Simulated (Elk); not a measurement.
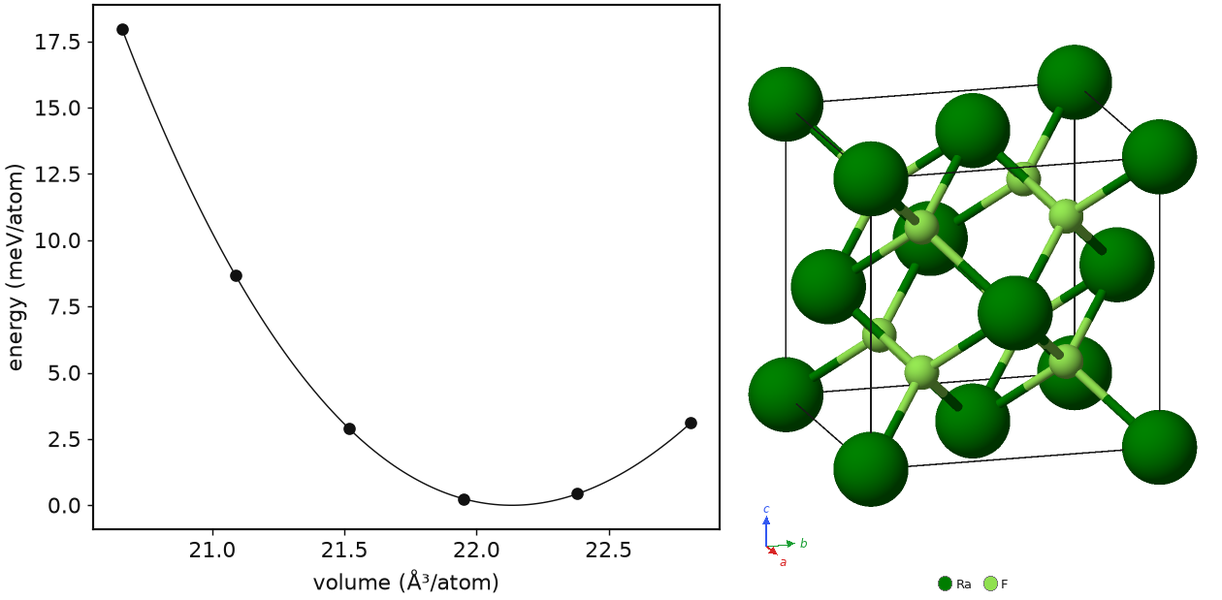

Plotted: energy against volume for RaF₂, space group Fm-3m (No. 225). The conventional cell is drawn beside the plot.

The given structure:
```cif
data_structure
_symmetry_space_group_name_H-M 'P 1'
_symmetry_Int_Tables_number 1
_cell_length_a 4.5029
_cell_length_b 4.5029
_cell_length_c 4.5029
_cell_angle_alpha 60.000
_cell_angle_beta 60.000
_cell_angle_gamma 60.000
_cell_volume 64.56
loop_
_atom_site_label
_atom_site_type_symbol
_atom_site_fract_x
_atom_site_fract_y
_atom_site_fract_z
_atom_site_occupancy
Ra1 Ra 0.00000 0.00000 0.00000 1
F1 F 0.75000 0.75000 0.75000 1
F2 F 0.25000 0.25000 0.25000 1
```

Method: all-electron LAPW DFT, no spin polarisation; energies at scaled volumes of the given cell, shape and fractions fixed, counted from the fit's minimum, third-order Birch-Murnaghan fit (Elk 11.2.3 (patched build)). Level: BLYP with D3(BJ).

| setting | value |
| --- | --- |
| k mesh | 6×6×6 |
| occupations | Fermi–Dirac |
| smearing width | 0.05 eV |
| potentials | APW+lo converged |
| program settings | rgkmax 10 |

> Give the fitted equation-of-state parameters.

A third-order Birch–Murnaghan fit gives V0 = 22.13 Å³/atom, B0 = 51.1 GPa and B′ = 4.9.

Note: spin-orbit coupling left out, heavy elements.

The BLYP+D3(BJ) equation of state behind this (3 atoms in its input) needed 5.1 min of wall time on 4 threads of AMD EPYC 7R43 (Zen 3). The host was shared with other jobs, which can slow a run.
